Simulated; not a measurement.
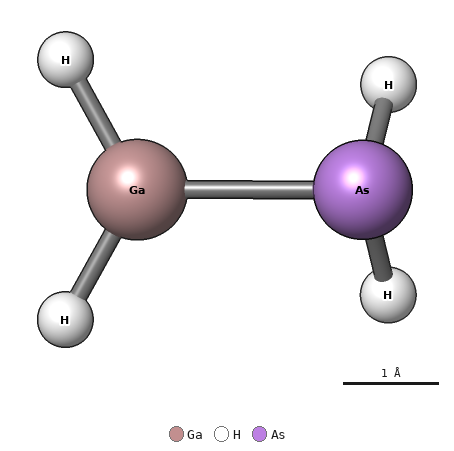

**Figure 1.** The starting structure (ball-and-stick view, seen on its broad side). Sticks mark near contacts. Bond lengths as drawn: As–Ga 2.42 Å, As–H 1.52 Å and Ga–H 1.57 Å.

**Geometry relaxation of GaAsH$_{4}$**

- system: GaAsH$_{4}$
- method: RKS PBE0-D4/def2-TZVP

Figures and captions count atoms from 1; the log counts them from 0 in places.

Input
```yaml
crystal:
  periodic: [false, false, false]
  atoms:
    - {symbol: Ga, position_ang: [-1.092819, -0.428658, 0.566978]}
    - {symbol: H, position_ang: [-2.042099, -0.297306, -0.676047]}
    - {symbol: H, position_ang: [-1.151488, 0.602616, 1.748855]}
    - {symbol: As, position_ang: [0.496399, -2.251647, 0.658570]}
    - {symbol: H, position_ang: [-0.525522, -3.260680, 0.158277]}
    - {symbol: H, position_ang: [0.193956, -2.530776, 2.122587]}
basis:
  gaussian: {orbitals: def2-TZVP}
hamiltonian: {xc: pbe0, dispersion: d4}
relax: {f_tol: 0.005, max_steps: 200}
```

Machine: 8 threads of Intel Xeon @ 2.50GHz, 180 GiB of memory available, shared host.

Launched with:
```bash
dft run in.yaml --threads 8 --pin off --events-out ev --progress --plain --max-ram 19148MiB
```

Log
```
Functional definition: PBE0
  name "PBE0"
  cite "Adamo & Barone, J. Chem. Phys. 110, 6158 (1999) doi:10.1063/1.478522"
  cite "Perdew, Burke & Ernzerhof, Phys. Rev. Lett. 77, 3865 (1996) doi:10.1103/PhysRevLett.77.3865"
  parent pbe
  parameter a = 0.25
  parameter kappa = 0.804
  parameter beta = 0.06672455060314922
  exchange = (1 - a)*pbe_x(kappa = kappa, mu = beta*pi^2/3) + a*exact_x
  correlation = pbe_c(beta = beta)
1012 factors; their error is unknown
mean field evaluation 1: about -113268.7954 eV, gradient 2.4e1 eV
mean field evaluation 2: about -113268.8599 eV, gradient 2.8e1 eV
mean field evaluation 4: about -113269.5283 eV, gradient 4.6e-1 eV
mean field evaluation 8: about -113269.9609 eV, gradient 4.2e-1 eV
mean field evaluation 16: about -113269.9610 eV, gradient 3.1e-5 eV
mean field -113269.96103069 eV, -4162.5942907406 hartree, gradient 3.1e-5 eV, S^2 0.000000; 0 other end points of the search recorded, 0 dependent functions left out
the calculation of the forces begins
reference -113269.96106053 eV, -4162.5942918374 hartree; 34, 34 occupied and 86, 86 virtual orbitals, 1012 factors
relax step   1: F+E_penalty+E_count = -113270.05334169 eV  Δ(F+E_penalty+E_count) = +0.000e0 eV  max|allowed force component| = 1.424e-1 eV/Å  Δτ_max = 0.0000 Å  (24 SCF iters, accepted)
these checks for a lower state are left out or cut short: starts, cluster_reference, orbital_swaps, neighbouring_geometries, increment
1012 factors; their error is unknown
mean field -113269.96203709 eV, -4162.5943277252 hartree, gradient 1.3e-5 eV, S^2 0.000000; 0 other end points of the search recorded, 0 dependent functions left out
the calculation of the forces begins
reference -113269.96206693 eV, -4162.5943288219 hartree; 34, 34 occupied and 86, 86 virtual orbitals, 1012 factors
relax step   2: F+E_penalty+E_count = -113270.05453029 eV  Δ(F+E_penalty+E_count) = -1.189e-3 eV  max|allowed force component| = 8.174e-2 eV/Å  Δτ_max = 0.0459 Å  (30 SCF iters, accepted)
these checks for a lower state are left out or cut short: starts, cluster_reference, orbital_swaps, neighbouring_geometries, increment
1012 factors; their error is unknown
mean field -113269.96363420 eV, -4162.5943864181 hartree, gradient 1.3e-5 eV, S^2 0.000000; 0 other end points of the search recorded, 0 dependent functions left out
the calculation of the forces begins
reference -113269.96366407 eV, -4162.5943875155 hartree; 34, 34 occupied and 86, 86 virtual orbitals, 1012 factors
relax step   3: F+E_penalty+E_count = -113270.05613178 eV  Δ(F+E_penalty+E_count) = -1.601e-3 eV  max|allowed force component| = 7.909e-2 eV/Å  Δτ_max = 0.0167 Å  (30 SCF iters, accepted)
these checks for a lower state are left out or cut short: starts, cluster_reference, orbital_swaps, neighbouring_geometries, increment
1012 factors; their error is unknown
mean field evaluation 32: about -113269.5319 eV, gradient 1.0e-3 eV
mean field -113269.96443463 eV, -4162.5944158333 hartree, gradient 1.3e-5 eV, S^2 0.000000; 0 other end points of the search recorded, 0 dependent functions left out
the calculation of the forces begins
reference -113269.96446455 eV, -4162.5944169329 hartree; 34, 34 occupied and 86, 86 virtual orbitals, 1012 factors
relax step   4: F+E_penalty+E_count = -113270.05669787 eV  Δ(F+E_penalty+E_count) = -5.661e-4 eV  max|allowed force component| = 1.651e-2 eV/Å  Δτ_max = 0.0139 Å  (31 SCF iters, accepted)
these checks for a lower state are left out or cut short: starts, cluster_reference, orbital_swaps, neighbouring_geometries, increment
1012 factors; their error is unknown
mean field -113269.96431126 eV, -4162.5944112994 hartree, gradient 1.3e-5 eV, S^2 0.000000; 0 other end points of the search recorded, 0 dependent functions left out
the calculation of the forces begins
reference -113269.96434114 eV, -4162.5944123976 hartree; 34, 34 occupied and 86, 86 virtual orbitals, 1012 factors
relax step   5: F+E_penalty+E_count = -113270.05665726 eV  Δ(F+E_penalty+E_count) = +4.061e-5 eV  max|allowed force component| = 4.382e-2 eV/Å  Δτ_max = 0.0068 Å  (30 SCF iters, rejected (line search))
these checks for a lower state are left out or cut short: starts, cluster_reference, orbital_swaps, neighbouring_geometries, increment
1012 factors; their error is unknown
mean field -113269.96448668 eV, -4162.5944177460 hartree, gradient 1.3e-5 eV, S^2 0.000000; 0 other end points of the search recorded, 0 dependent functions left out
the calculation of the forces begins
reference -113269.96451659 eV, -4162.5944188450 hartree; 34, 34 occupied and 86, 86 virtual orbitals, 1012 factors
relax step   6: F+E_penalty+E_count = -113270.05678827 eV  Δ(F+E_penalty+E_count) = -9.040e-5 eV  max|allowed force component| = 4.532e-3 eV/Å  Δτ_max = 0.0034 Å  (32 SCF iters, accepted)
1012 factors; their error is unknown
mean field evaluation 64: about -113269.5295 eV, gradient 1.7e-1 eV
```

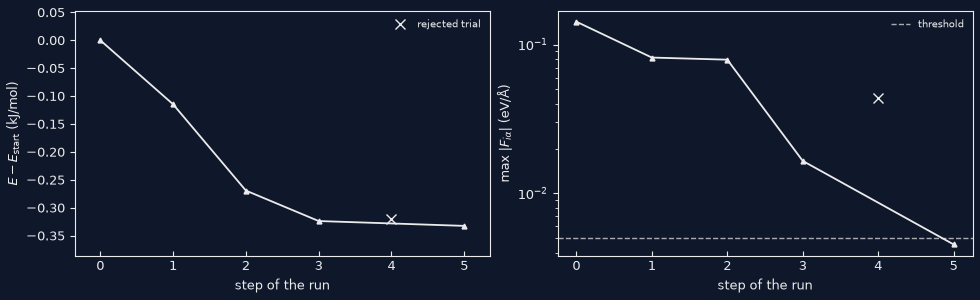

**Figure 2.** Progress of the relaxation, step by step (the first geometry is step 0 here and step 1 in the log).

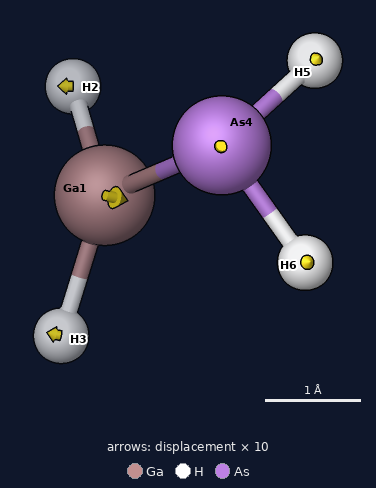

**Figure 3.** The starting structure with the displacements as yellow arrows, magnified 10 times (ball-and-stick view, seen at a tilt). The two geometries are laid on each other by the best rigid fit. The atom that moves furthest after the best rigid fit is Ga1 (0.032 Å). By element the largest moves are Ga 0.032 Å, H 0.017 Å, As 0.011 Å. Among the contacts that change: Ga1–As4 2.420 → 2.413 Å. After 5 geometry steps the energy has fallen by 0.33 kJ/mol. The largest force component goes from 0.14 to 0.0045 eV/Å. The line search rejected the trial step at point 4 (counted from 0) and went back. (Atoms are counted from 1 in the order of the input.)

```
mean field -113269.96448668 eV, -4162.5944177460 hartree, gradient 1.3e-5 eV, S^2 0.000000; 1 other end points of the search recorded, 0 dependent functions left out
the calculation of the forces begins
reference -113269.96451659 eV, -4162.5944188450 hartree; 34, 34 occupied and 86, 86 virtual orbitals, 1012 factors
Total energy: -113270.05681818 eV, -4162.5978108659 hartree
Atom 0 at    -1.116752    -0.444228     0.581072 Å, force    -0.000138     0.000852    -0.000246 eV/Å
Atom 1 at    -2.034312    -0.283149    -0.682644 Å, force     0.001490    -0.004532    -0.000784 eV/Å
Atom 2 at    -1.144816     0.614987     1.739571 Å, force     0.002547    -0.003394     0.002230 eV/Å
Atom 3 at     0.487471    -2.245407     0.659967 Å, force    -0.000588     0.001744    -0.000441 eV/Å
Atom 4 at    -0.517721    -3.269152     0.156595 Å, force    -0.001716     0.002641    -0.000470 eV/Å
Atom 5 at     0.204556    -2.539503     2.124659 Å, force    -0.001595     0.002689    -0.000290 eV/Å
Dipole moment:    -0.086890     0.002973     0.030769 e Å
```

Trajectory as extended XYZ (Å, eV, eV/Å), 6 frames, from step=1 to step=6
```
6
Properties=species:S:1:pos:R:3:forces:R:3 step=1 energy=-113270.05334
Ga   -1.0928   -0.4287    0.5670   -0.0773  -0.1424   0.0788
H    -2.0421   -0.2973   -0.6760    0.0385   0.0359  -0.0296
H    -1.1515    0.6026    1.7489    0.0413   0.0347  -0.0271
As    0.4964   -2.2516    0.6586    0.0052   0.0438  -0.0151
H    -0.5255   -3.2607    0.1583   -0.0070   0.0137  -0.0091
H     0.1940   -2.5308    2.1226   -0.0007   0.0142   0.0022
6
Properties=species:S:1:pos:R:3:forces:R:3 step=2 energy=-113270.05453
Ga   -1.1195   -0.4601    0.5872    0.0802   0.0817  -0.0553
H    -2.0289   -0.2935   -0.6828   -0.0191  -0.0189   0.0238
H    -1.1374    0.6045    1.7421   -0.0273  -0.0219   0.0085
As    0.4999   -2.2489    0.6575   -0.0670   0.0392   0.0058
H    -0.5293   -3.2485    0.1529    0.0190  -0.0408   0.0116
H     0.1938   -2.5199    2.1224    0.0143  -0.0393   0.0055
6
Properties=species:S:1:pos:R:3:forces:R:3 step=3 energy=-113270.05613
Ga   -1.1089   -0.4493    0.5801   -0.0726   0.0687   0.0010
H    -2.0318   -0.2916   -0.6790   -0.0034   0.0020  -0.0144
H    -1.1431    0.6059    1.7409    0.0051   0.0108   0.0092
As    0.4882   -2.2414    0.6583    0.0576  -0.0791   0.0081
H    -0.5237   -3.2593    0.1564    0.0051  -0.0028  -0.0060
H     0.1977   -2.5306    2.1226    0.0081   0.0004   0.0020
6
Properties=species:S:1:pos:R:3:forces:R:3 step=4 energy=-113270.05670
Ga   -1.1170   -0.4446    0.5813    0.0009   0.0037  -0.0016
H    -2.0351   -0.2800   -0.6818    0.0039  -0.0114  -0.0022
H    -1.1466    0.6172    1.7377    0.0067  -0.0085   0.0056
As    0.4883   -2.2462    0.6600   -0.0165  -0.0014   0.0066
H    -0.5167   -3.2712    0.1572    0.0041   0.0105   0.0004
H     0.2055   -2.5417    2.1250    0.0008   0.0071  -0.0087
6
Properties=species:S:1:pos:R:3:forces:R:3 step=5 energy=-113270.05666 accepted=F
Ga   -1.1175   -0.4434    0.5811    0.0245  -0.0286   0.0016
H    -2.0327   -0.2863   -0.6825   -0.0157   0.0044  -0.0183
H    -1.1430    0.6120    1.7404   -0.0028   0.0175   0.0170
As    0.4864   -2.2454    0.6604    0.0318   0.0438  -0.0279
H    -0.5183   -3.2662    0.1567   -0.0282  -0.0279  -0.0114
H     0.2035   -2.5371    2.1231   -0.0096  -0.0092   0.0390
6
Properties=species:S:1:pos:R:3:forces:R:3 step=6 energy=-113270.05679
Ga   -1.1168   -0.4442    0.5811   -0.0001   0.0009  -0.0002
H    -2.0343   -0.2831   -0.6826    0.0015  -0.0045  -0.0008
H    -1.1448    0.6150    1.7396    0.0025  -0.0034   0.0022
As    0.4875   -2.2454    0.6600   -0.0006   0.0017  -0.0004
H    -0.5177   -3.2692    0.1566   -0.0017   0.0026  -0.0005
H     0.2046   -2.5395    2.1247   -0.0016   0.0027  -0.0003
```

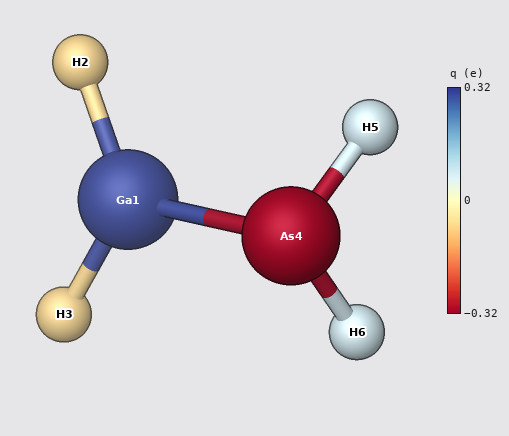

**Figure 4.** Mulliken charges, as the colour of each atom (ball-and-stick view, seen at a tilt; atoms are numbered from 1 in the order of the input; Mulliken charges depend strongly on the basis). By element: Ga +0.30, H −0.07 to +0.08 and As −0.31 e.

Key numbers

```csv
quantity,value
outcome,converged
total energy,−113270.0568 eV
mean-field energy,−113269.9645 eV
dispersion energy,−0.0923 eV
SCF solution under orbital rotations,stable
largest force (length of the vector) at the end,0.005 eV/Å
dipole moment,0.44 D
wall time,31 s (CPU time 79 s)
peak memory,0.51 GiB
```
